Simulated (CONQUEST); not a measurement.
**Converge calculation, with input and output: GaN**

System: GaN (P1, 4 atoms in the cell).
Method: Kohn-Sham DFT of a periodic cell, PBEsol, PseudoDojo NC PBEsol, no spin polarisation (CONQUEST 1.3).

The structure derives from a Materials Project entry. It belongs to a series of runs on one base structure; here: basis = DZP.

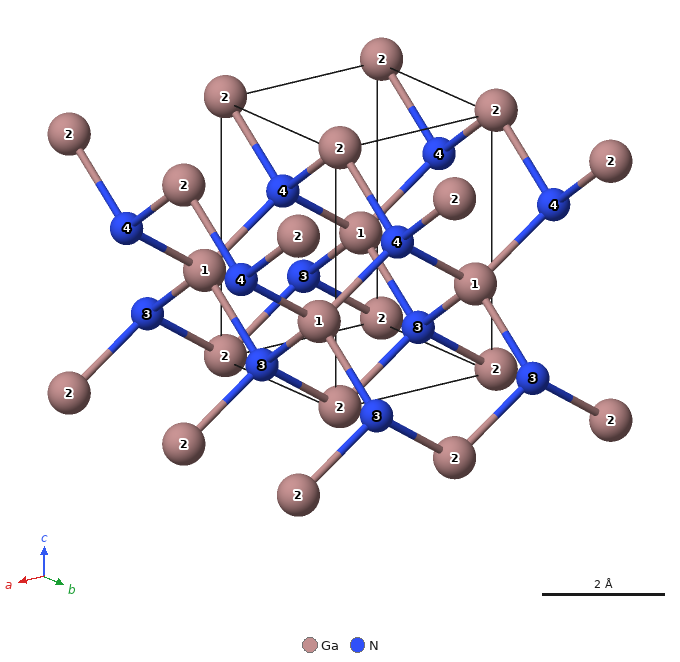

*The structure as given in the input (ball-and-stick view of the cell of the calculation, repeated 2 × 2 × 1, seen at an oblique angle; atoms are numbered from 1 in the order of the input).*

Near neighbours in the crystal (not all of them lie inside the picture): Ga has 4 N at 1.89 to 2.02 Å; N has 4 Ga at 1.89 to 2.02 Å.

**Input file**
```
IO.Title GaN
IO.Coordinates coords.dat
IO.FractionalAtomicCoords T
IO.Iprint 2
IO.Iprint_init 1
General.NumberOfSpecies 2
General.PseudopotentialType hamann
AtomMove.TypeOfRun static
AtomMove.FullStress T
Grid.GridCutoff 150
DM.SolutionMethod diagon
Diag.MPMesh T
Diag.GammaCentred T
Diag.MPMeshX 6
Diag.MPMeshY 6
Diag.MPMeshZ 4
Diag.kT 0.00183747
minE.SCTolerance 1e-6
SC.MaxIters 100
IO.AtomChargeOutput T
%block ChemicalSpeciesLabel
1 69.720 Ga
2 14.010 N
%endblock
```

Run on 1 thread of AMD EPYC (Zen 3), 24 GiB of memory available, shared host.

Launch command:
```bash
OMP_NUM_THREADS=1 Conquest
```

**What the program printed**
```
Simulation cell dimensions:     6.0224 a0 x     6.0224 a0 x     8.5170 a0

      Atomic coordinates (a0)
         Atom         X         Y         Z  Species
            1    2.8836    3.0648    4.3453        1
            2    5.8949    0.0536    0.0868        1
            3    2.8452    0.0085    2.0589        2
            4    5.8564    3.0197    6.3174        2

         Monkhorst-Pack mesh:   6 x   6 x   4 gamma-centred
        This calculation includes non-local pseudopotentials,
         with a maximum core radius of      7.96143864

    Job title: GaN
    Job to be run: static calculation

    Ground state search:
      Support functions represented with PAO basis
      1:1 PAO to SF mapping
      Non-spin-polarised electrons
      Solving for the K matrix using diagonalisation
      Using Fermi-Dirac smearing

    Integration grid size:     36 x   36 x   48

    Integration grid spacing:  0.167 a0 x 0.167 a0 x 0.177 a0

    Number of species:  2
    --------------------------------------------------------
    |   #  mass (au)  Charge (e)  SF Rad (a0)  NSF  Label  |
    --------------------------------------------------------
    |   1     69.720      13.000        8.162   18  Ga     |
    |   2     14.010       5.000        5.678   13  N      |
    --------------------------------------------------------
          SCF tolerance:                 0.00000100
          SCF iterations:               100

    LibXC version:  6. 2. 2
    Using the GGA functional Perdew, Burke & Ernzerhof SOL
    Using the GGA functional Perdew, Burke & Ernzerhof SOL

           radial cut-off to be used is taken to be max PAO cut-off radius for this species:    7.961439

           greatest ang. mom. for making density from PAOs:  2

           radial cut-off to be used is taken to be max PAO cut-off radius for this species:    5.483972

           greatest ang. mom. for making density from PAOs:  2
    Minimum blocs/proc is      972. Maximum blocs/proc is      972
    set_atom_dens: In set_atomic_density, electrons :      36.000000000000
 matrix_size & matrix_size_padH =           62          62

    Screened ion int: energy:    -137.492115104821 Ha

    new_SC_potl: Starting.  Tolerance:  0.10000E-05

    PulayMixSC: Starting Pulay mixing, A_up =  0.500 A_dn =  0.500
    PulayMixSC: Spin non-polarised calculation.
          Harris-Foulkes Energy            :      -173.543302869327533 Ha
          (TS=0 as O(N) or entropic contribution is negligible)
          DFT Total Energy                 :      -173.183863592658014 Ha
          Total number of electrons        :        35.999999999999815
    PulayMixSC: Pulay iteration     1 residual:              0.74051E-02
          Harris-Foulkes Energy            :      -173.438600842311132 Ha
          GroundState Energy (E-(1/2)TS)   :      -173.438600850516480 Ha
          Free Energy (E-TS)               :      -173.438600858721799 Ha
          DFT Total Energy                 :      -173.369377002180812 Ha
          Total number of electrons        :        36.000006346674908
    PulayMixSC: Pulay iteration     2 residual:              0.42441E-02
          Harris-Foulkes Energy            :      -173.414409732990919 Ha
          (TS=0 as O(N) or entropic contribution is negligible)
          DFT Total Energy                 :      -173.413648545093793 Ha
          Total number of electrons        :        36.000005928001237
    PulayMixSC: Pulay iteration     3 residual:              0.10165E-02
          Harris-Foulkes Energy            :      -173.413904688134267 Ha
          (TS=0 as O(N) or entropic contribution is negligible)
          DFT Total Energy                 :      -173.413886930246406 Ha
          Total number of electrons        :        36.000006641175240
    PulayMixSC: Pulay iteration     4 residual:              0.73220E-04
          Harris-Foulkes Energy            :      -173.413892966357906 Ha
          (TS=0 as O(N) or entropic contribution is negligible)
          DFT Total Energy                 :      -173.413892970105451 Ha
          Total number of electrons        :        36.000006596405242
    PulayMixSC: Pulay iteration     5 residual:              0.18320E-04
          Harris-Foulkes Energy            :      -173.413892987526566 Ha
          (TS=0 as O(N) or entropic contribution is negligible)
          DFT Total Energy                 :      -173.413892979846054 Ha
          Total number of electrons        :        36.000006618712490
    PulayMixSC: Pulay iteration     6 residual:              0.32037E-05
          Harris-Foulkes Energy            :      -173.413892980574673 Ha
          (TS=0 as O(N) or entropic contribution is negligible)
          DFT Total Energy                 :      -173.413892980529511 Ha
          Total number of electrons        :        36.000006622404925
    PulayMixSC: Pulay iteration     7 residual:              0.13140E-06
    PulayMixSC: Reached SCF tolerance of  0.13140E-06 after      7 iterations
      | Number of electrons      =        36.000007
      |* band energy as 2Tr[K.H] =       -22.470136670323686 Ha
      |  screened ion-ion energy =      -137.492115104820869 Ha
      |  Ha correction           =         0.380422221123835 Ha
      |  XC correction           =       -13.832059543802993 Ha
      |* Harris-Foulkes energy   =      -173.413892980574673 Ha
      |* DFT total energy        =      -173.413892980529511 Ha
      |  estimated accuracy      =        -0.000000000045162 Ha

    force: Forces on atoms (Ha/a0)
    force:  Atom   X              Y              Z
    force:     1  -0.0072347852  -0.0041010001  -0.0211755410
    force:     2  -0.0072347852  -0.0041010001  -0.0211755410
    force:     3   0.0072614558   0.0041655446   0.0211583686
    force:     4   0.0072614558   0.0041655446   0.0211583686

    force: Maximum force :        0.02117554(Ha/a0) on atom         1 in z direction
    force: Force Residual:        0.02275215 Ha/a0
    force: Total stress:         -9.20551178     0.17583217    -1.80658270 GPa
                             0.17583217     2.33686860     1.10505134
                            -1.80658270     1.10505134    -2.75307932
    force: Average pressure:      3.20724083 GPa

    force: Finished force
    get_E_and_F: Change in energy during last step of electronic optimisation:  0.69519E-08

    BIBLIOGRAPHY: Please consider citing the following references in the conquest.bib file

    CONQUEST:         Bowler2002pt, Miyazaki2004, Nakata2020
    Basis:            Bowler2019
    DM:               Bowler:2006xr
    Pseudopotentials: Hamann2013, Bowler2019
    XC references from LibXC:
```

**File coords.dat**
```
    6.0224269986     0.0000000000     0.0000000000
    0.0000000000     6.0224269986     0.0000000000
    0.0000000000     0.0000000000     8.5169979397
4
  0.4788175000   0.5089045000   0.5101955000 1 T T T
  0.9788175000   0.0089045000   0.0101955000 1 T T T
  0.4724305000   0.0014145000   0.2417425000 2 T T T
  0.9724305000   0.5014145000   0.7417425000 2 T T T
```

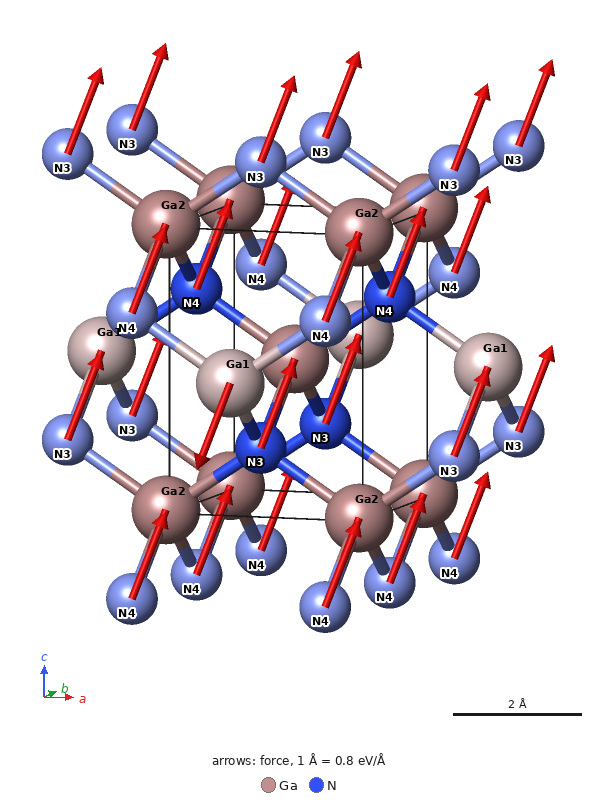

*Forces on the atoms as red arrows (ball-and-stick view of the cell of the calculation, seen slightly off an axis; neighbours outside the cell are drawn fainter; atoms are numbered from 1 in the order of the input).*

The largest act on N3, N4 (1.17 eV/Å); Ga1, Ga2 (1.17 eV/Å). The geometry is not a stationary point of this energy.

**Results in brief**

```json
{"quantity": "outcome", "value": "converged"}
{"quantity": "space group (tolerance 0.01 Å)", "value": "P1 (1)"}
{"quantity": "electrons treated", "value": "36"}
{"quantity": "free energy", "value": "−4718.8324 eV"}
{"quantity": "Fermi energy of the self-consistent step", "value": "−5.975 eV"}
{"quantity": "gap on the k-point mesh", "value": "1.63 eV"}
{"quantity": "pressure", "value": "3.21 GPa"}
{"quantity": "largest force (length of the vector)", "value": "1.170 eV/Å"}
{"quantity": "wall time", "value": "98 s"}
{"quantity": "peak memory", "value": "0.84 GiB"}
```
